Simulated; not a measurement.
## The self-interstitial Al_i (6-fold void) in AlN (P6_3mc) at charge +2

How does the lattice of AlN (P6_3mc) respond to Al_i (6-fold void) at charge +2, and which states lie at the filling edge? The model is a cell of 72 host atoms with 1 Al put in.

Program: an electronic-structure code. Level of theory: plane-wave PAW DFT, r2SCAN; relaxation and single points of a defect supercell at fixed charge in a uniform background. Results are calculated unless marked as measured.

### Step 1. Set-up

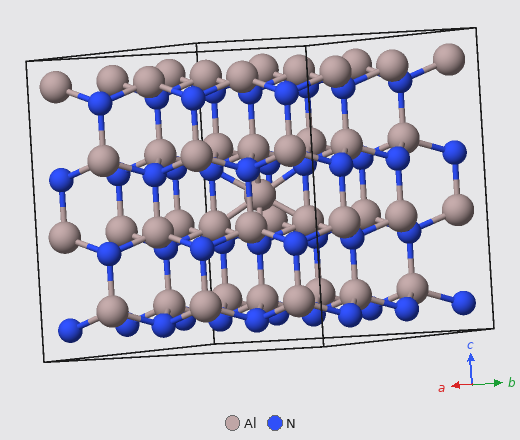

Start, viewed slightly off an axis; aluminium light grey, nitrogen blue. Some periodic images of atoms are drawn too.

The cell holds 73 atoms: 37 Al and 36 N. Cell: a = 9.320 Å, b = 9.320 Å, c = 9.956 Å, α = 90.0°, β = 90.0°, γ = 120.0°. It derives from AlN (space group P6_3mc). Nearest the centre at fractional (0.768, 0.717, 0.095): Al73 at 0.00 Å, N71 at 1.82 Å, Al65 at 1.82 Å, Al62 at 1.82 Å, N60 at 1.82 Å, Al70 at 1.82 Å, N68 at 1.82 Å, N39 at 2.78 Å. The cell carries charge +2.

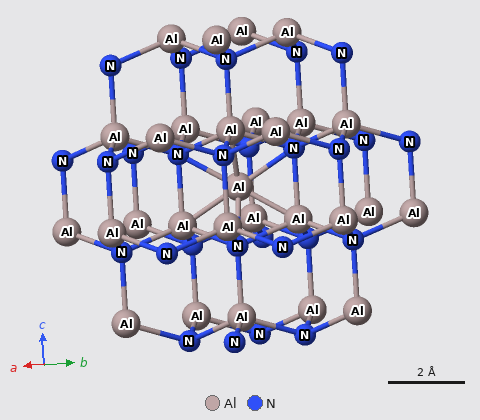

The atoms within 5 Å of the centre.

Structure file:

```xyz
73
Lattice="9.3196 0.0000 0.0000 -4.6598 8.0710 0.0000 0.0000 0.0000 9.9565" Properties=species:S:1:pos:R:3 pbc="T T T"
Al    1.5533    0.8968    2.4852
Al    0.0000    1.7936    4.9743
N     1.5533    0.8968    4.3848
N     0.0000    1.7936    1.8957
Al    1.5533    0.8968    7.4634
Al    0.0000    1.7936    9.9525
N     1.5533    0.8968    9.3631
N     0.0000    1.7936    6.8739
Al    0.0000    3.5871    2.4852
Al   -1.5533    4.4839    4.9743
N     0.0000    3.5871    4.3848
N    -1.5533    4.4839    1.8957
Al    0.0000    3.5871    7.4634
Al   -1.5533    4.4839    9.9525
N     0.0000    3.5871    9.3631
N    -1.5533    4.4839    6.8739
Al   -1.5533    6.2774    2.4852
Al   -3.1065    7.1742    4.9743
N    -1.5533    6.2774    4.3848
N    -3.1065    7.1742    1.8957
Al   -1.5533    6.2774    7.4634
Al   -3.1065    7.1742    9.9525
N    -1.5533    6.2774    9.3631
N    -3.1065    7.1742    6.8739
Al    4.6598    0.8968    2.4852
Al    3.1065    1.7936    4.9743
N     4.6598    0.8968    4.3848
N     3.1065    1.7936    1.8957
Al    4.6598    0.8968    7.4634
Al    3.1065    1.7936    9.9525
N     4.6598    0.8968    9.3631
N     3.1065    1.7936    6.8739
Al    3.1065    3.5871    2.4852
Al    1.5533    4.4839    4.9743
N     3.1065    3.5871    4.3848
N     1.5533    4.4839    1.8957
Al    3.1065    3.5871    7.4634
Al    1.5533    4.4839    9.9525
N     3.1065    3.5871    9.3631
N     1.5533    4.4839    6.8739
Al    1.5533    6.2774    2.4852
Al    0.0000    7.1742    4.9743
N     1.5533    6.2774    4.3848
N     0.0000    7.1742    1.8957
Al    1.5533    6.2774    7.4634
Al    0.0000    7.1742    9.9525
N     1.5533    6.2774    9.3631
N     0.0000    7.1742    6.8739
Al    7.7663    0.8968    2.4852
Al    6.2130    1.7936    4.9743
N     7.7663    0.8968    4.3848
N     6.2130    1.7936    1.8957
Al    7.7663    0.8968    7.4634
Al    6.2130    1.7936    9.9525
N     7.7663    0.8968    9.3631
N     6.2130    1.7936    6.8739
Al    6.2130    3.5871    2.4852
Al    4.6598    4.4839    4.9743
N     6.2130    3.5871    4.3848
N     4.6598    4.4839    1.8957
Al    6.2130    3.5871    7.4634
Al    4.6598    4.4839    9.9525
N     6.2130    3.5871    9.3631
N     4.6598    4.4839    6.8739
Al    4.6598    6.2774    2.4852
Al    3.1065    7.1742    4.9743
N     4.6598    6.2774    4.3848
N     3.1065    7.1742    1.8957
Al    4.6598    6.2774    7.4634
Al    3.1065    7.1742    9.9525
N     4.6598    6.2774    9.3631
N     3.1065    7.1742    6.8739
Al    3.8169    5.7908    0.9459
```

Known beforehand: the electronic dielectric constant, (4.49, 4.49, 4.72), and the static one, (8.15, 8.15, 9.65), computed on the host (DFPT, PBEsol, on the r2SCAN cell), and a cell off the functional's own equilibrium shifts the ionic part.

The cell's shortest repeat is 9.3 Å.

Spin is on, and the cell's moment is fixed at 1 μB.

### Step 2. Relaxing the atoms, r2SCAN

Random displacements of about 0.05 Å break the site symmetry at the start, so that the relaxation can reach a distorted minimum if there is one. Forces are taken at one point at (¼, ¼, ¼). The cell holds 2 electrons fewer than the neutral one, with a uniform background that keeps it neutral on the whole. The electron count is odd, so at least one spin is unpaired; this run locks the moment at 1 μB.

Contents of qp2_M1.relax/input.yaml:

```yaml
crystal:
  lattice:
    - [3.10652185, 3.0e-08, 0.0]
    - [-1.55326095, 2.69032682, 0.0]
    - [0.0, 0.0, 4.97823886]
  atoms:
    - { symbol: Al, position: [0.66666667, 0.33333333, 0.49920333] }
    - { symbol: Al, position: [0.33333333, 0.66666667, 0.99920333] }
    - { symbol: "N", position: [0.66666667, 0.33333333, 0.88079667] }
    - { symbol: "N", position: [0.33333333, 0.66666667, 0.38079667] }
  supercell: [3, 3, 2]
  defects:
    - { interstitial: { symbol: Al, position: [0.768304, 0.717485, 0.095] } }
total_charge: 2
basis:
  ecutwfc: 500
  xc_grid: 2
hamiltonian:
  xc: r2scan
  pseudopotentials: { kind: paw, paw: { folder: soft_1 } }
kpoints:
  mp_grid: { grid: [1, 1, 1], shift: [0.25, 0.25, 0.25] }
magnetization:
  spin_polarized: true
  initial_magnetization: 1
  spin_locking: { lock_magnetization: hard }
scf:
  occupations: { method: fixed }
  max_iter: 80
output:
  forces: true
  charged_corrections: { epsilon: [4.49, 4.49, 4.72], static_epsilon: [8.15, 8.15, 9.65] }
relax:
  f_tol: 0.02
  max_steps: 80
  random_displacement: { amplitude: 0.05, seed: 9110 }
checkpoint:
  write: "../qp2_M1.relax.run"
  compress: false
  write_wavefunctions: true
  write_every: 100000
```

The run is started by

```
dft run input.yaml --threads 4 --pin off --max-ram 7536MiB --backend cpu --events-out ev --progress --plain --runs-dir out
```

Numbers of over 12 decimals in the logs are rounded to 6 here.

Log:

```text
[... repeated set-up lines and file paths are left out, and long positions are rounded to six places ...]
Warning: This run holds its total moment fixed (magnetization.spin_locking.lock_magnetization: hard) and mixes its density by anderson or broyden (scf.mixing.algorithm, typed or taken by auto). [...]
Engine: dft, aarch64-unknown-linux-gnu
Pseudopotentials: kind: paw
Pseudopotential: Al, paw, valence charge 3, recommended cutoff 500 eV (meta_gga), soft_1/Al.paw
Pseudopotential: N, paw, valence charge 5, recommended cutoff 500 eV (meta_gga), soft_1/N.paw
Functional definition: r2SCAN
  parameter k0 = 0.174
  parameter k1 = 0.065
  parameter a1 = 4.9479
  exchange = r2scan_x(k0 = k0, k1 = k1, a1 = a1)
  correlation = r2scan_c
Crystal: 73 atoms, lattice volume = 748.907 Å³
Basis set: ecut = 500 eV, 18913 PW (Γ), exchange–correlation on 144×144×150 points (8 copies of the dense FFT grid, shifted against one another)
Bands: 218, of which v1, the nominal top of the filled ones, is band 145 counted from 1 (144 counted from 0)
Symmetry: 1 space group operations
k-points: 1
Non-local potential: Al, projectors of the file, l = 0: 2, l = 1: 2, l = 2: 1
Non-local potential: N, projectors of the file, l = 0: 2, l = 1: 2, l = 2: 1
PAW form: soft (Blöchl's): semilocal exchange-correlation on the pseudo side does not see the compensation charge
PAW frozen core: Al, regenerated for the run's functional (the file was generated under x = pbe(κ = 0.804, μ = 0.219515), c = pbe(β = 0.066725))
PAW frozen core: N, regenerated for the run's functional (the file was generated under x = pbe(κ = 0.804, μ = 0.219515), c = pbe(β = 0.066725))
PAW one-centre angular grid: Al, 302 points (default); XC on 160 Gauss nodes
PAW one-centre angular grid: N, 302 points (default); XC on 160 Gauss nodes
Initial density: superposition of atomic densities (chi_scale 0.1, normalization cell, long waves kept (reshape's long-wave potential 0.18 eV rms))
Starting moments: Σ|m| = 1 μB on 73 of 73 sites
Initial wavefunctions: pseudopotential atomic-orbital guess
Functional: x = r2scan, c = r2scan; τ floored in thin density (d = 2e-4 eV/Å³)
SCF iter   1: F=—  HF=-34007.947067 eV  |F-HF|=—  |Δ(HF+E_count)|=         —  Δρ=7.07e-2 (↑7.07e-2 ↓7.06e-2)  dr2=1.84e2  dr2_τ=5.09e0  dr2_m=1.44e-1  M=1.000 μB ∫|m|=1.013 μB  β_m=1.20  ethr=3.10e-3  ⟨swp⟩=5.0  Hψ=1504  notcnv=0  defer=140
preconditioner: auto → Resta (q_TF=auto, 2.328 Å⁻¹)  ε∞=3.3  [insulator: Δε(μ)=1.197 eV  Ē_g=15.293 eV  n_scr=156 (ndim 8)  ℏωp=23.1 eV  f_vac=0.000  ε∞_Penn≈3.3]
spin=Collinear: Resta preconditioning applied to the charge; magnetization (m = ρ↑ − ρ↓) channel mixes plain (no charge-response kernel on spin).
SCF iter   2: F=—  HF=-33970.712753 eV  |F-HF|=—  |Δ(HF+E_count)|=    3.72e1  Δρ=3.60e-2 (↑3.60e-2 ↓3.60e-2)  dr2=4.89e1  dr2_τ=4.21e-1  dr2_m=2.61e-3  M=1.000 μB ∫|m|=1.109 μB  β_m=1.20  ethr=3.10e-3  ⟨swp⟩=3.0  Hψ=754  notcnv=0  defer=143  κ⁻¹=1.0e0(r=1)
SCF iter   3: F=—  HF=-33965.210267 eV  |F-HF|=—  |Δ(HF+E_count)|=    5.50e0  Δρ=1.79e-2 (↑1.79e-2 ↓1.79e-2)  dr2=6.30e0  dr2_τ=6.24e-2  dr2_m=1.59e-3  M=1.000 μB ∫|m|=1.130 μB  β_m=1.20  ethr=3.10e-3  ⟨swp⟩=3.0  Hψ=677  notcnv=0  defer=142  κ⁻¹=5.9e-2(r=2)
SCF iter   4: F=—  HF=-33965.742571 eV  |F-HF|=—  |Δ(HF+E_count)|=   5.32e-1  Δρ=1.19e-2 (↑1.19e-2 ↓1.19e-2)  dr2=2.21e0  dr2_τ=3.08e-2  dr2_m=4.36e-4  M=1.000 μB ∫|m|=1.119 μB  β_m=1.20  ethr=2.18e-3  ⟨swp⟩=2.0  Hψ=381  notcnv=0  defer=143  κ⁻¹=6.4e-3(r=3)
SCF iter   5: F=—  HF=-33965.894328 eV  |F-HF|=—  |Δ(HF+E_count)|=   1.52e-1  Δρ=1.56e-3 (↑1.49e-3 ↓1.56e-3)  dr2=5.84e-2  dr2_τ=9.53e-4  dr2_m=5.92e-4  M=1.000 μB ∫|m|=1.103 μB  β_m=1.20  ethr=7.65e-4  ⟨swp⟩=2.5  Hψ=489  notcnv=0  defer=143  κ⁻¹=1.1e-4(r=4)
SCF iter   6: F=—  HF=-33965.892625 eV  |F-HF|=—  |Δ(HF+E_count)|=   1.70e-3  Δρ=8.68e-4 (↑8.68e-4 ↓8.11e-4)  dr2=1.74e-2  dr2_τ=2.03e-4  dr2_m=2.03e-4  M=1.000 μB ∫|m|=1.103 μB  β_m=1.20  ethr=2.02e-5  ⟨swp⟩=3.0  Hψ=559  notcnv=0  defer=143  κ⁻¹=9.9e-5(r=5)
SCF iter   7: F=—  HF=-33965.894390 eV  |F-HF|=—  |Δ(HF+E_count)|=   1.76e-3  Δρ=3.31e-4 (↑3.13e-4 ↓3.31e-4)  dr2=2.03e-3  dr2_τ=2.61e-5  dr2_m=1.29e-5  M=1.000 μB ∫|m|=1.104 μB  β_m=1.20  ethr=6.02e-6  ⟨swp⟩=3.0  Hψ=595  notcnv=0  defer=143  κ⁻¹=1.1e-5(r=6)
SCF iter   8: F=—  HF=-33965.894015 eV  |F-HF|=—  |Δ(HF+E_count)|=   3.75e-4  Δρ=2.22e-4 (↑2.22e-4 ↓2.22e-4)  dr2=8.59e-4  dr2_τ=1.23e-5  dr2_m=3.57e-6  M=1.000 μB ∫|m|=1.103 μB  β_m=1.20  ethr=7.02e-7  ⟨swp⟩=2.0  Hψ=589  notcnv=0  defer=143  κ⁻¹=3.2e-6(r=7)
SCF iter   9: F=—  HF=-33965.894248 eV  |F-HF|=—  |Δ(HF+E_count)|=   2.32e-4  Δρ=5.60e-5 (↑5.42e-5 ↓5.60e-5)  dr2=9.08e-5  dr2_τ=1.03e-6  dr2_m=7.66e-7  M=1.000 μB ∫|m|=1.102 μB  β_m=1.20  ethr=2.97e-7  ⟨swp⟩=2.0  Hψ=585  notcnv=0  defer=143  κ⁻¹=3.5e-7(r=8)
SCF iter  10: F=—  HF=-33965.894252 eV  |F-HF|=—  |Δ(HF+E_count)|=   4.15e-6  Δρ=2.30e-5 (↑2.30e-5 ↓2.17e-5)  dr2=1.05e-5  dr2_τ=2.33e-7  dr2_m=7.38e-8  M=1.000 μB ∫|m|=1.102 μB  β_m=1.20  ethr=3.14e-8  ⟨swp⟩=2.0  Hψ=490  notcnv=0  defer=143  κ⁻¹=4.0e-7(r=8)
SCF iter  11: F=-33965.894249 eV  HF=-33965.894250 eV  |F-HF|=9.43e-7  |Δ(HF+E_count)|=   2.09e-6  Δρ=1.30e-5 (↑1.28e-5 ↓1.30e-5)  dr2=2.24e-6  dr2_τ=7.13e-8  dr2_m=2.25e-8  M=1.000 μB ∫|m|=1.102 μB  ethr=3.46e-9  ⟨swp⟩=3.0  Hψ=1022  notcnv=0
SCF 1 converged in 11 iterations: F = -33965.894249 eV  dr2 = 2.24e-6
  greatest PAW one-centre occupation: 0.813 electrons in one spin orbital (limit 2), on the N atom at site 59 (counted from 0), in its partial waves of l = 0
relax step   1: F+E_penalty+E_count = -33965.89424880 eV  Δ(F+E_penalty+E_count) = +0.000e0 eV  max|allowed force component| = 1.596e1 eV/Å  Δτ_max = 0.0000 Å  (11 SCF iters, dr2 threshold 1.00e-5 eV, accepted)
[... the SCF cycles and remarks between the steps are left out from here to the last step ...]
relax step   2: F+E_penalty+E_count = -33974.89097037 eV  Δ(F+E_penalty+E_count) = -8.997e0 eV  max|allowed force component| = 6.063e0 eV/Å  Δτ_max = 0.1972 Å  (8 SCF iters, dr2 threshold 1.00e-4 eV, accepted)
relax step   3: F+E_penalty+E_count = -33978.14652647 eV  Δ(F+E_penalty+E_count) = -3.256e0 eV  max|allowed force component| = 1.561e0 eV/Å  Δτ_max = 0.1973 Å  (8 SCF iters, dr2 threshold 1.00e-4 eV, accepted)
relax step   4: F+E_penalty+E_count = -33978.77299329 eV  Δ(F+E_penalty+E_count) = -6.265e-1 eV  max|allowed force component| = 1.165e0 eV/Å  Δτ_max = 0.2000 Å  (7 SCF iters, dr2 threshold 1.00e-4 eV, accepted)
[...]
SCF iter   3: F=—  HF=-33979.378945 eV  |F-HF|=—  |Δ(HF+E_count)|=   4.65e-4  Δρ=7.34e-5 (↑7.34e-5 ↓7.30e-5)  dr2=1.63e-4  dr2_τ=1.18e-6  dr2_m=1.40e-7  M=1.000 μB ∫|m|=1.109 μB  β_m=1.20  ethr=5.13e-7  ⟨swp⟩=2.5  Hψ=583  notcnv=0  defer=138  κ⁻¹=2.5e-1(r=2)
SCF iter   4: F=—  HF=-33979.378918 eV  |F-HF|=—  |Δ(HF+E_count)|=   2.73e-5  Δρ=3.75e-5 (↑3.75e-5 ↓3.74e-5)  dr2=1.88e-5  dr2_τ=1.93e-7  dr2_m=1.91e-8  M=1.000 μB ∫|m|=1.109 μB  β_m=1.20  ethr=5.63e-8  ⟨swp⟩=2.0  Hψ=540  notcnv=0  defer=138  κ⁻¹=9.2e-4(r=3)
SCF iter   5: F=—  HF=-33979.378404 eV  |F-HF|=—  |Δ(HF+E_count)|=   5.14e-4  Δρ=8.39e-6 (↑8.08e-6 ↓8.39e-6)  dr2=9.87e-7  dr2_τ=1.96e-8  dr2_m=5.49e-8  M=1.000 μB ∫|m|=1.109 μB  β_m=1.20  ethr=6.52e-9  ⟨swp⟩=2.5  Hψ=595  notcnv=0  defer=138  κ⁻¹=2.4e-4(r=4)
SCF iter   6: F=—  HF=-33979.378404 eV  |F-HF|=—  |Δ(HF+E_count)|=   4.32e-7  Δρ=3.68e-6 (↑3.57e-6 ↓3.68e-6)  dr2=2.07e-7  dr2_τ=3.49e-9  dr2_m=4.99e-9  M=1.000 μB ∫|m|=1.109 μB  β_m=1.20  ethr=3.41e-10  ⟨swp⟩=2.0  Hψ=479  notcnv=0  defer=138  κ⁻¹=9.9e-5(r=5)
SCF iter   7: F=—  HF=-33979.378404 eV  |F-HF|=—  |Δ(HF+E_count)|=   1.49e-7  Δρ=1.79e-6 (↑1.76e-6 ↓1.79e-6)  dr2=3.81e-8  dr2_τ=8.64e-10  dr2_m=6.15e-10  M=1.000 μB ∫|m|=1.109 μB  β_m=1.20  ethr=3.46e-11  ⟨swp⟩=3.5  Hψ=1023  notcnv=0  κ⁻¹=1.1e-5(r=6)
SCF iter   8: F=-33979.378404 eV  HF=-33979.378404 eV  |F-HF|=1.63e-8  |Δ(HF+E_count)|=   6.69e-8  Δρ=1.16e-6 (↑1.16e-6 ↓1.16e-6)  dr2=1.28e-8  dr2_τ=2.70e-10  dr2_m=3.29e-11  M=1.000 μB ∫|m|=1.109 μB  ethr=1.32e-11  ⟨swp⟩=3.0  Hψ=845  notcnv=0
SCF 11 converged in 8 iterations: F = -33979.378404 eV  dr2 = 1.28e-8
relax step  11: F+E_penalty+E_count = -33979.37840418 eV  Δ(F+E_penalty+E_count) = -2.738e-4 eV  max|allowed force component| = 8.816e-3 eV/Å  Δτ_max = 0.0022 Å  (8 SCF iters, accepted)
NSCF: frozen V_eff on 1 k-points
the band table was solved once a step of the walk had ended and its energy, with any forces and stress, was formed, with the checks that follow a solve (2406 applications of the Hamiltonian). They found nothing against the state; [...]
iter 1 solved again at ethr=4.46e-12 eV; its pass at ethr=3.10e-3 eV (dr2=1.29e-8 eV) is discarded
SCF iter   1: F=—  HF=-33979.378404 eV  |F-HF|=—  |Δ(HF+E_count)|=         —  Δρ=1.16e-6 (↑1.16e-6 ↓1.16e-6)  dr2=1.29e-8  dr2_τ=2.71e-10  dr2_m=3.32e-11  M=1.000 μB ∫|m|=1.109 μB  β_m=1.20  ethr=4.46e-12  ⟨swp⟩=1.0  Hψ=1212  notcnv=0
SCF iter   2: F=-33979.378404 eV  HF=-33979.378404 eV  |F-HF|=1.00e-8  |Δ(HF+E_count)|=   7.44e-9  Δρ=8.55e-7 (↑8.55e-7 ↓8.55e-7)  dr2=7.12e-9  dr2_τ=1.57e-10  dr2_m=1.54e-12  M=1.000 μB ∫|m|=1.109 μB  ethr=4.45e-12  ⟨swp⟩=2.0  Hψ=733  notcnv=0
SCF 12 converged in 2 iterations: F = -33979.378404 eV  dr2 = 7.12e-9
NSCF: frozen V_eff on 1 k-points
the band table was solved once a step of the walk had ended and its energy, with any forces and stress, was formed, with the checks that follow a solve (1552 applications of the Hamiltonian). They found nothing against the state; [...]
SCF converged after 2 iterations
Stability not checked: this state was not tested for a lower state beside it, because the mixer in use, unlike msr1, does not test its closes by its own steps (another_mixer; see scf.mixing.algorithm and scf.lower_state_search)
Magnetization: 1.0000 μB (145.0000 up, 144.0000 down)
Absolute magnetization: 1.1162 μB (∫|ρ↑−ρ↓|, with the PAW one-centre terms)
Spin contamination: 0.0044 ħ² per cell (⟨S²⟩ above its minimum at these occupations)
Per-site moments (μB) at R_I (Å): [(-1.0965495273495295e-5, 0.774660), (4.997531050853215e-5, 0.777082), (7.125078097966295e-5, 0.777082), [... 70 left out ...]
Free energy (F): -33979.378404 eV
Harris-Foulkes:  -33979.378404 eV  (|F-HF|=1.00e-8)
Internal energy: -33979.378404 eV  (E = F + TS)
E sigma→0 (E₀):  -33979.378404 eV
Fermi energy:    10.370336 (↑ 10.370336, ↓ 6.881132) eV
--- Per-component energies (eV) ---
  E_band       = 453.848532
  E_kinetic    = 5697.129275
  E_local      = -7552.261641  (includes V_loc(G=0)·N_el)
  E_nonlocal   = 1580.352260
  E_hartree    = 2825.827427
  E_xc         = -3491.374212
  E_vxc        = -4260.774457  (∫ρ·V_xc dr)
  E_paw        = -22254.527825  (= ΣΔE_a)
  E_vpaw       = -889.252576  (= ΣTr[D̂ρ^β])
  E_aug_tail   = 0.000336  (compensation charges beyond the density's cutoff)
  E_vtau       = 227.000512  (kinetic-family band-sum trace: ∫τ·v_τ [+ j·A + Jᵃ·Aᵃ] dr)
  E_ewald      = -10781.235691
  E_core_change = -3.288332  (= ΣΔE_core)
  E_smearing   = -0.000000  (= −TS)
  E_closure    = 0.000000  (closes the sum)
  E_deformation_potential = 35.148125  (in the stress; not in F)
  Σ components = -33979.378404   (vs F -33979.378404, Δ=0.00e0)
--- Forces (eV/Å), atoms counted from 1 ---
  atom   1  Al     0.00038726     0.00064385     0.00158450
  atom   2  Al     0.00052249     0.00153755     0.00331621
  [... 30 atoms left out ...]
  atom  33  Al    -0.00012241     0.00160625     0.00641179
  [... 5 atoms left out ...]
  atom  39  N      0.00005578     0.00076808     0.00591386
  [... 7 atoms left out ...]
  atom  47  N      0.00279595    -0.00076487     0.00501714
  [... 12 atoms left out ...]
  atom  60  N     -0.00276194     0.00262075     0.00247176
  [... 1 atom left out ...]
  atom  62  Al    -0.00888637    -0.00017263     0.00124593
  [... 2 atoms left out ...]
  atom  65  Al    -0.00277822    -0.00134723     0.00716285
  [... 2 atoms left out ...]
  atom  68  N      0.00090863    -0.00042874     0.00274253
  [... 1 atom left out ...]
  atom  70  Al    -0.00442797    -0.00585285     0.00163363
  atom  71  N     -0.00728779    -0.00360589     0.00562718
  [... 1 atom left out ...]
  atom  73  Al     0.00751239     0.00177787    -0.00481543
  max |Σ_I F_I| component: 4.95e-2 eV/Å
--- Charged-cell corrections in eV (Makov–Payne, q = +2.000 e, ε = [8.150, 8.150, 9.650]) ---
  F (periodic)     = -33979.378404  (uncorrected; the corrections below are reported, never added to it)
  E_corr1          = +1.051110  (monopole, q²α_M/2ε̄L, of the cell on which ε is isotropic)
  F Makov-Payne    = -33978.327294  (F + E_corr1; no measured alignment; for a localised charge, not one spread in a band: unchecked)
  no potential alignment in this run, which stands beside a crystal: run the host's input off dft write-host-input, and read the two finished runs by dft place-levels (neither reads a slab, a wire or a sheet, whose cell leaves a vacuum)
--- Band table (eV) ---
  k-point 0 ↑: bands = ["-9.0131", "-8.4654", "-8.2845", "-8.2384", [... 210 left out ...] "17.9691", "18.0347", "18.0949", "18.2099"]
  k-point 0 ↓: bands = ["-8.9521", "-8.4489", "-8.2708", "-8.2130", [... 210 left out ...] "17.9859", "18.0667", "18.1668", "18.2869"]
--- Relaxed structure (11 steps of the walk, 10 accepted, 0 SCFs on fresh bases) ---
  F+E_penalty+E_count = -33979.37840418 eV   max|allowed force component| = 8.816e-3 eV/Å
  atoms:
    - { symbol: Al, position: [0.224354, 0.112006, 0.250636] }
    - { symbol: Al, position: [0.113392, 0.222968, 0.499330] }
    [... 30 atoms left out ...]
    - { symbol: Al, position: [0.546434, 0.423566, 0.268364] }
    [... 5 atoms left out ...]
    - { symbol: N, position: [0.553652, 0.437914, 0.933927] }
    [... 7 atoms left out ...]
    - { symbol: N, position: [0.553695, 0.782892, 0.933907] }
    [... 12 atoms left out ...]
    - { symbol: N, position: [0.775300, 0.560939, 0.195515] }
    [... 1 atom left out ...]
    - { symbol: Al, position: [0.782381, 0.554034, 0.975243] }
    [... 2 atoms left out ...]
    - { symbol: Al, position: [0.912786, 0.789919, 0.268338] }
    [... 2 atoms left out ...]
    - { symbol: N, position: [0.775509, 0.880600, 0.195932] }
    [... 1 atom left out ...]
    - { symbol: Al, position: [0.782337, 0.894835, 0.975400] }
    - { symbol: N, position: [0.898547, 0.782711, 0.933897] }
    [... 1 atom left out ...]
    - { symbol: Al, position: [0.668815, 0.667496, 0.130096] }
```

Wall time 9.7 min (4 threads of Arm Neoverse N1, shared host); peak memory 2.6 GiB.

(Part 1 of 2 ends here.)

[Logs are printed without paths, hosts, clocks, repeated set-up lines and the standing remarks that a program may print on its own settings, such as how far it seeks lower states.]

[Hosts, paths, dates, database ids (printed as entryN), source tags and the programs' standing remarks are cut or masked in the printed files.]

[A defect's name tells the site on which it was built; relaxed atoms can leave that site.]

[For some hosts the program warned that the k-mesh of the response run may be too coarse for force constants and the static dielectric constant; such warnings are not shown here.]
